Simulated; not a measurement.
**Single-point calculation of FeNi$_{3}$**

The run: single-point calculation of FeNi$_{3}$ (I4/mmm, 4 atoms in the cell). Method and program: DFT PBEsol, scalar-relativistic, plane waves, PAW, spin-polarised.

The structure derives from a Materials Project entry. Figures and captions count atoms from 1; the log counts them from 0 in places.

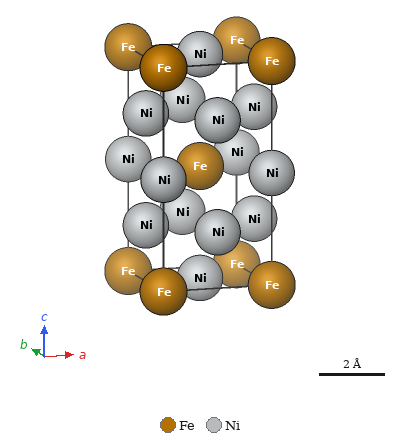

Fig. 1: The input geometry (spheres-only view of the cell 2 times as large as that of the calculation, set on its symmetry axes, seen slightly off an axis).

The input
```yaml
crystal:
  lattice:
    - [-1.766979, 1.766979, 3.539592]
    - [1.766979, -1.766979, 3.539592]
    - [1.766979, 1.766979, -3.539592]
  atoms:
    - { symbol: Fe, position: [0.0, 0.0, 0.0], spin: 4.0 }
    - { symbol: Ni, position: [0.5, 0.5, 0.0], spin: 2.0 }
    - { symbol: Ni, position: [0.75, 0.25, 0.5], spin: 2.0 }
    - { symbol: Ni, position: [0.25, 0.75, 0.5], spin: 2.0 }
basis:
  ecutwfc: 420
kpoints:
  mp_grid: { grid: [8, 8, 8] }
hamiltonian:
  xc: pbesol
scf:
  occupations: { method: gaussian, width: 0.1 }
output:
  forces: true
  stress: true
  eigenvalues: true
  populations: true
magnetization:
  spin_polarized: true
```

Run on 1 thread of Arm Neoverse V2, 24 GiB of memory available, shared host.

Run as:
```bash
dft run input.yaml --threads 1 --pin off --max-ram 2560MiB --backend cpu --events-out ev --progress --plain --runs-dir out
```

Log
```
Engine: dft, aarch64-unknown-linux-gnu
Pseudopotentials: kind: paw
Pseudopotential: Fe, paw, valence charge 16, recommended cutoff 420 eV (normal), Fe.paw
Pseudopotential: Ni, paw, valence charge 18, recommended cutoff 420 eV (normal), Ni.paw
Functional definition: PBEsol
  exchange = pbesol_x
  correlation = pbesol_c
Crystal: 4 atoms, lattice volume = 44.205 Å³
Basis set: ecut = 420 eV, 819 PW (Γ), exchange–correlation on 60×60×60 points (8 copies of the dense FFT grid, shifted against one another)
Bands: 48, of which v1, the nominal top of the filled ones, is band 35 counted from 1 (34 counted from 0)
Symmetry: 16 space group operations
Space group: I4/mmm (ITA 139), of the structure as read, at distance tolerance 3.5e-5 Å
Magnetic group: BNS 139.531 (UNI 1191), of the structure as read, at distance tolerance 3.5e-5 Å
k-points: 59 of 512
Non-local potential: Fe, projectors of the file, l = 0: 3, l = 1: 2, l = 2: 3, l = 3: 1
Non-local potential: Ni, projectors of the file, l = 0: 3, l = 1: 2, l = 2: 3, l = 3: 1
PAW form: soft (Blöchl's): semilocal exchange-correlation on the pseudo side does not see the compensation charge
PAW frozen core: Fe, regenerated for the run's functional, and the local potential with it (the file was generated under x = pbe(κ = 0.804, μ = 0.2195149727645171), c = pbe(β = 0.06672455060314922))
PAW frozen core: Ni, regenerated for the run's functional, and the local potential with it (the file was generated under x = pbe(κ = 0.804, μ = 0.2195149727645171), c = pbe(β = 0.06672455060314922))
PAW one-centre angular grid: Fe, 590 points (default); XC on 64 Gauss nodes
PAW one-centre angular grid: Ni, 590 points (default); XC on 64 Gauss nodes
Initial density: superposition of atomic densities (chi_scale 0.1, normalization cell)
Starting moments: Σ|m| = 10 μB on 4 of 4 sites
Initial wavefunctions: pseudopotential atomic-orbital guess
Functional: x = pbesol(κ = 0.804, μ = 0.12345679012345678), c = pbesol(β = 0.046)
SCF iter   1: F=—  HF=-21862.908105 eV  |F-HF|=—  |Δ(HF+E_count)|=         —  Δρ=1.77e-1 (↑1.77e-1 ↓7.33e-2)  dr2=4.15e0  dr2_m=5.86e0  M=5.548 μB ∫|m|=5.834 μB  β_m=0.30  ethr=3.10e-3  ⟨swp⟩=6.4  Hψ=18950  notcnv=0  defer=34
Mixer restart at iter 1: flushing history
preconditioner: auto → Kerker (q_TF=auto, 2.946 Å⁻¹)  [metal: Δε(μ)=0.003 eV  Ē_g=10.330 eV  σ=0.100 eV  W_gap=0.02  n_scr=14 (ndim 8)  ℏωp=34.4 eV  f_vac=0.000  D(μ)=4.30/eV (n_scr^D=60)]
spin=Collinear: Kerker preconditioning applied to the charge; magnetization (m = ρ↑ − ρ↓) channel mixes plain (no charge-response kernel on spin).
SCF iter   2: F=—  HF=-21861.330821 eV  |F-HF|=—  |Δ(HF+E_count)|=    1.58e0  Δρ=1.02e-1 (↑9.45e-2 ↓1.02e-1)  dr2=4.74e-1  dr2_m=3.77e0  M=5.279 μB ∫|m|=5.601 μB  β_m=0.52  ethr=3.10e-3  ⟨swp⟩=2.3  Hψ=9102  notcnv=0  defer=604
SCF iter   3: F=—  HF=-21863.148820 eV  |F-HF|=—  |Δ(HF+E_count)|=    1.82e0  Δρ=5.06e-2 (↑5.06e-2 ↓4.63e-2)  dr2=2.30e-2  dr2_m=9.38e-1  M=4.998 μB ∫|m|=5.396 μB  β_m=0.72  ethr=6.77e-4  ⟨swp⟩=3.0  Hψ=10888  notcnv=0  defer=617
SCF iter   4: F=—  HF=-21864.141367 eV  |F-HF|=—  |Δ(HF+E_count)|=   9.93e-1  Δρ=4.44e-2 (↑1.77e-2 ↓4.44e-2)  dr2=1.14e0  dr2_m=9.84e-2  M=4.579 μB ∫|m|=5.024 μB  β_m=0.66  ethr=3.28e-5  ⟨swp⟩=3.0  Hψ=12161  notcnv=0  defer=639
SCF iter   5: F=—  HF=-21864.021128 eV  |F-HF|=—  |Δ(HF+E_count)|=   1.20e-1  Δρ=1.01e-2 (↑9.57e-3 ↓1.01e-2)  dr2=1.17e-1  dr2_m=1.47e-3  M=4.593 μB ∫|m|=5.045 μB  β_m=0.68  ethr=3.28e-5  ⟨swp⟩=2.8  Hψ=11455  notcnv=0  defer=639
SCF iter   6: F=—  HF=-21863.995636 eV  |F-HF|=—  |Δ(HF+E_count)|=   2.55e-2  Δρ=5.37e-3 (↑2.61e-3 ↓5.37e-3)  dr2=1.09e-2  dr2_m=2.06e-3  M=4.603 μB ∫|m|=5.049 μB  β_m=0.84  ethr=3.28e-5  ⟨swp⟩=2.0  Hψ=11068  notcnv=0  defer=651
SCF iter   7: F=—  HF=-21864.000661 eV  |F-HF|=—  |Δ(HF+E_count)|=   5.03e-3  Δρ=4.38e-3 (↑2.08e-3 ↓4.38e-3)  dr2=1.09e-2  dr2_m=9.22e-4  M=4.611 μB ∫|m|=5.058 μB  β_m=0.62  ethr=1.56e-5  ⟨swp⟩=2.0  Hψ=8665  notcnv=0  defer=651
SCF iter   8: F=—  HF=-21863.999244 eV  |F-HF|=—  |Δ(HF+E_count)|=   1.42e-3  Δρ=1.13e-3 (↑3.11e-4 ↓1.13e-3)  dr2=6.51e-4  dr2_m=1.56e-4  M=4.609 μB ∫|m|=5.057 μB  β_m=0.68  ethr=1.55e-5  ⟨swp⟩=2.0  Hψ=7355  notcnv=0  defer=651
SCF iter   9: F=—  HF=-21863.999095 eV  |F-HF|=—  |Δ(HF+E_count)|=   1.49e-4  Δρ=5.31e-4 (↑3.04e-4 ↓5.31e-4)  dr2=1.39e-4  dr2_m=9.24e-6  M=4.609 μB ∫|m|=5.057 μB  β_m=0.84  ethr=9.31e-7  ⟨swp⟩=2.1  Hψ=7592  notcnv=0  defer=651
SCF iter  10: F=—  HF=-21863.999182 eV  |F-HF|=—  |Δ(HF+E_count)|=   8.68e-5  Δρ=3.30e-4 (↑1.17e-4 ↓3.30e-4)  dr2=5.05e-5  dr2_m=6.28e-6  M=4.608 μB ∫|m|=5.055 μB  β_m=0.92  ethr=1.98e-7  ⟨swp⟩=2.2  Hψ=7314  notcnv=0  defer=651
SCF iter  11: F=—  HF=-21863.999191 eV  |F-HF|=—  |Δ(HF+E_count)|=   8.86e-6  Δρ=4.44e-5 (↑3.27e-5 ↓4.44e-5)  dr2=1.28e-6  dr2_m=1.65e-7  M=4.608 μB ∫|m|=5.055 μB  β_m=0.94  ethr=7.22e-8  ⟨swp⟩=2.2  Hψ=8455  notcnv=0  defer=651
SCF iter  12: F=—  HF=-21863.999191 eV  |F-HF|=—  |Δ(HF+E_count)|=   7.30e-7  Δρ=3.12e-5 (↑2.75e-5 ↓3.12e-5)  dr2=8.99e-7  dr2_m=4.73e-9  M=4.608 μB ∫|m|=5.055 μB  β_m=0.81  ethr=1.83e-9  ⟨swp⟩=2.0  Hψ=9432  notcnv=0  defer=651
SCF iter  13: F=—  HF=-21863.999191 eV  |F-HF|=—  |Δ(HF+E_count)|=   2.34e-7  Δρ=5.36e-6 (↑3.26e-6 ↓5.36e-6)  dr2=1.53e-8  dr2_m=1.41e-9  M=4.608 μB ∫|m|=5.055 μB  β_m=0.91  ethr=1.28e-9  ⟨swp⟩=2.0  Hψ=7314  notcnv=0  defer=651
SCF iter  14: F=-21863.999191 eV  HF=-21863.999191 eV  |F-HF|=6.33e-8  |Δ(HF+E_count)|=   2.42e-9  Δρ=1.03e-5 (↑2.24e-6 ↓1.03e-5)  dr2=6.77e-8  dr2_m=7.20e-9  M=4.608 μB ∫|m|=5.055 μB  ethr=2.19e-11  ⟨swp⟩=7.3  Hψ=25775  notcnv=0
SCF 1 converged in 14 iterations: F = -21863.999191 eV  dr2 = 6.77e-8
  greatest PAW one-centre occupation: 1.002 electrons in one spin orbital (limit 2), on the Fe atom at site 0 (counted from 0), in its partial waves of l = 1
```

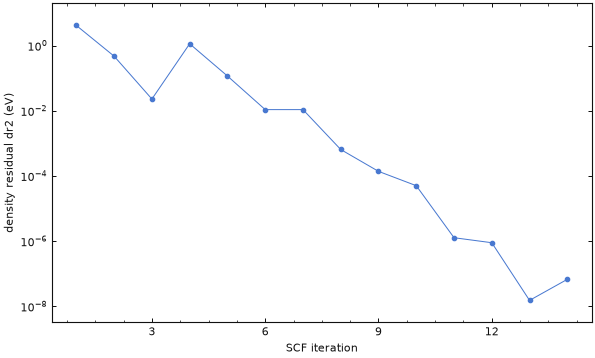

Fig. 2: Convergence of the self-consistent field: density residual dr2 against the SCF iteration. The residual falls unevenly and jumps up by a factor of two or more 2 times on the way down.

```
SCF converged after 14 iterations
Magnetization: 4.6080 μB (37.3040 up, 32.6960 down)
Absolute magnetization: 5.0577 μB (∫|ρ↑−ρ↓|, with the PAW one-centre terms)
Spin contamination: 0.1135 ħ² per cell (⟨S²⟩ above its minimum at these occupations)
Per-site moments (μB) at R_I (Å): [(2.814818716104826, 1.0307903373192353), (0.6257122347425234, 1.0307903373192353), (0.6514294446070596, 1.0307903373192353), (0.6514294446070598, 1.0307903373192353)]
Free energy (F): -21863.999191 eV
Harris-Foulkes:  -21863.999191 eV  (|F-HF|=6.33e-8)
Internal energy: -21863.977160 eV  (E = F + TS)
E sigma→0 (E₀):  -21863.988175 eV
Entropy (-TS):   -0.022031 eV (-5.508 meV/atom)
Fermi energy:    18.113159 eV
--- Per-component energies (eV) ---
  E_band       = -1076.759139
  E_kinetic    = 1195.672824
  E_local      = -12443.524320  (includes V_loc(G=0)·N_el)
  E_nonlocal   = 2129.484446
  E_hartree    = 5193.125342
  E_xc         = -370.087274
  E_vxc        = -478.790107  (∫ρ·V_xc dr)
  E_paw        = -6118.931973  (= ΣΔE_a)
  E_vpaw       = -1865.848589  (= ΣTr[D̂ρ^β])
  E_aug_tail   = 0.002039  (compensation charges beyond the density's cutoff)
  E_ewald      = -11450.489312
  E_core_change = 0.771068  (= ΣΔE_core)
  E_smearing   = -0.022031  (= −TS)
  E_closure    = 0.000000  (closes the sum)
  Σ components = -21863.999191   (vs F -21863.999191, Δ=0.00e0)
--- Forces (eV/Å), atoms counted from 1 ---
  atom   1  Fe    -0.00000000     0.00000000    -0.00000000
  atom   2  Ni     0.00000000     0.00000000    -0.00000000
  atom   3  Ni     0.00000000    -0.00000000     0.00000000
  atom   4  Ni    -0.00000000     0.00000000     0.00000000
  max |Σ_I F_I| component: 5.20e-18 eV/Å
--- Stress (GPa, compression-positive) ---
       -8.659674       0.000000       0.000000
        0.000000      -8.659674       0.000000
       -0.000000      -0.000000      -8.449642
  P = ⅓ Tr σ = -8.5897 GPa (-85.897 kbar)
--- Band table (eV; the first three rows and the last of 118) ---
  k-point 0 ↑: bands = ["-85.2162", "-85.1919", "-85.1390", "-70.4510", "-45.7810", "-45.7810", "-45.7677", "-45.7226", "-45.7226", "-45.7166", "-45.6634", "-45.6634", "-45.5777", "-36.6326", "-36.6326", "-36.5774", "8.9824", "13.0946", "13.6318", "13.7340", "14.3421", "14.6790", "14.6790", "15.0637", "15.0637", "15.5100", "15.6404", "15.6404", "16.3738", "16.6732", "16.6754", "16.8436", "17.4556", "17.5922", "17.6123", "17.6661", "17.6661", "20.3518", "25.6829", "25.6829", "25.7399", "25.7399", "27.1682", "27.9017", "27.9346", "28.6755", "29.4679", "32.6263"]
  k-point 1 ↑: bands = ["-85.2143", "-85.1934", "-85.1394", "-70.4510", "-45.7877", "-45.7652", "-45.7596", "-45.7397", "-45.7266", "-45.7019", "-45.6757", "-45.6614", "-45.5792", "-36.6337", "-36.6330", "-36.5775", "9.3867", "13.3005", "13.7673", "13.9237", "14.4166", "14.5135", "14.7714", "14.8103", "15.2053", "15.5423", "15.6177", "15.7083", "16.3456", "16.5833", "16.6287", "16.8324", "16.9356", "17.2872", "17.4302", "17.4354", "17.5988", "21.4925", "23.7365", "23.7827", "24.8466", "24.9402", "27.2667", "29.6877", "30.2139", "30.2798", "30.6792", "31.3243"]
  k-point 2 ↑: bands = ["-85.2095", "-85.1971", "-85.1403", "-70.4509", "-45.7982", "-45.7588", "-45.7463", "-45.7452", "-45.7269", "-45.6956", "-45.6878", "-45.6576", "-45.5833", "-36.6356", "-36.6339", "-36.5775", "10.5335", "13.7659", "13.8000", "14.0101", "14.2339", "14.4480", "14.9181", "15.0612", "15.4905", "15.6007", "15.7478", "15.9312", "15.9615", "16.0220", "16.2340", "16.3714", "16.9062", "16.9320", "17.3476", "17.3596", "17.4100", "21.3354", "21.3911", "23.7157", "24.0655", "24.2247", "25.2718", "27.8914", "33.6874", "33.8114", "34.4391", "34.9799"]
  k-point 58 ↓: bands = ["-84.3674", "-84.3455", "-84.3403", "-67.2162", "-44.9846", "-44.9846", "-44.9212", "-44.8978", "-44.8837", "-44.8837", "-44.8613", "-44.8553", "-44.8553", "-33.4612", "-33.4612", "-33.4378", "11.8947", "12.0386", "13.8945", "13.8950", "14.5972", "14.5972", "15.4291", "15.6994", "16.7603", "17.2123", "17.2397", "17.2397", "17.7567", "17.7567", "17.8201", "18.1392", "18.5108", "19.1726", "19.2925", "19.2925", "19.3478", "19.5883", "20.4454", "20.4454", "27.8434", "27.9961", "32.2724", "32.6876", "32.6876", "33.1688", "37.0790", "37.0790"]
--- Löwdin populations: 4 sites ---
  site symbol       q [e]    m [muB]
     0     Fe     15.7057     2.8772
     1     Ni     17.8073     0.6030
     2     Ni     17.7853     0.6440
     3     Ni     17.7853     0.6440
  spilling = 0.013093 (of n_electrons = 70.000000)
```

File populations.tsv
```
# site	symbol	l	j	q_up	q_dn
# orbitals = lowdin
# n_electrons = 70.000000
# spilling = 0.013093
0	Fe	0_3S	-	0.994115	0.994662
0	Fe	0_4S	-	0.484579	0.479997
0	Fe	1_3P	-	2.998682	2.998534
0	Fe	2_3D	-	4.814043	1.941059
1	Ni	0_3S	-	0.997906	0.997938
1	Ni	0_4S	-	0.465044	0.503881
1	Ni	1_3P	-	2.999075	2.998819
1	Ni	2_3D	-	4.743135	4.101518
2	Ni	0_3S	-	0.997902	0.997920
2	Ni	0_4S	-	0.465413	0.491509
2	Ni	1_3P	-	2.999072	2.998967
2	Ni	2_3D	-	4.752225	4.082254
3	Ni	0_3S	-	0.997902	0.997920
3	Ni	0_4S	-	0.465413	0.491509
3	Ni	1_3P	-	2.999072	2.998967
3	Ni	2_3D	-	4.752225	4.082254
```

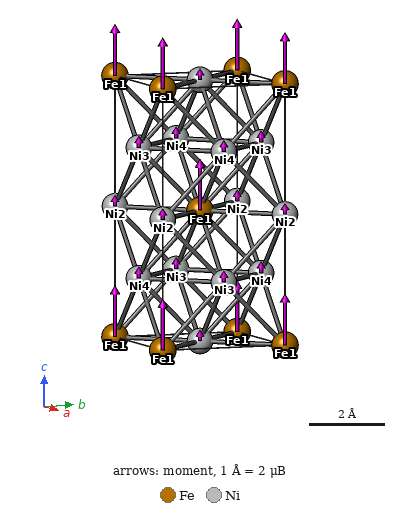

Fig. 3: Magnetic moments of the sites as pink arrows (ball-and-stick view of the cell 2 times as large as that of the calculation, set on its symmetry axes, seen slightly off an axis; atoms are numbered from 1 in the order of the input); small moments hardly show. The run is collinear, so the axis drawn is arbitrary. Site moments: Fe1 (2.81 μB); Ni3, Ni4 (0.65 μB); Ni2 (0.63 μB). They are counted near the atoms and needn't add up to the moment of the cell.

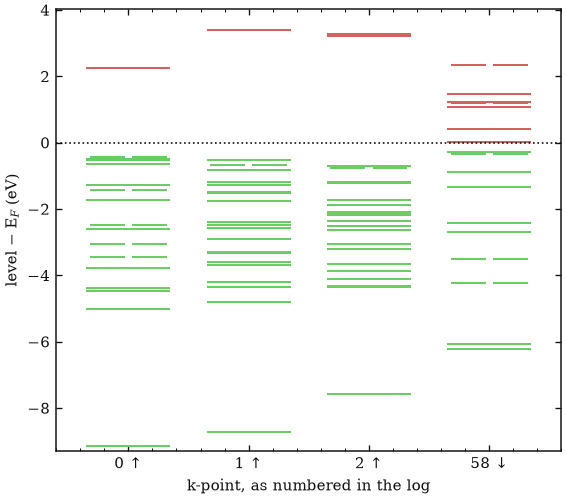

Fig. 4: Kohn–Sham levels near the Fermi level (dotted) at the few k-points that the log prints; levels within 0.02 eV of each other stand side by side. The system is metallic on the full mesh.

Key numbers

| quantity | value |
| --- | --- |
| outcome | converged |
| space group (tolerance 0.01 Å) | I4/mmm (139) |
| electrons treated | 70 |
| free energy | −21863.9992 eV |
| Fermi energy | 18.113 eV |
| gap on the k-point mesh | none (metallic) |
| net moment of the cell | 4.61 μB |
| integrated absolute moment | 5.06 μB |
| pressure | −8.59 GPa |
| largest force (length of the vector) | under 0.001 eV/Å |
| wall time | 25 s |
| peak memory | 0.54 GiB |

Notes

The cell is under a tension of 8.6 GPa at this level, so it is not at its equilibrium volume.
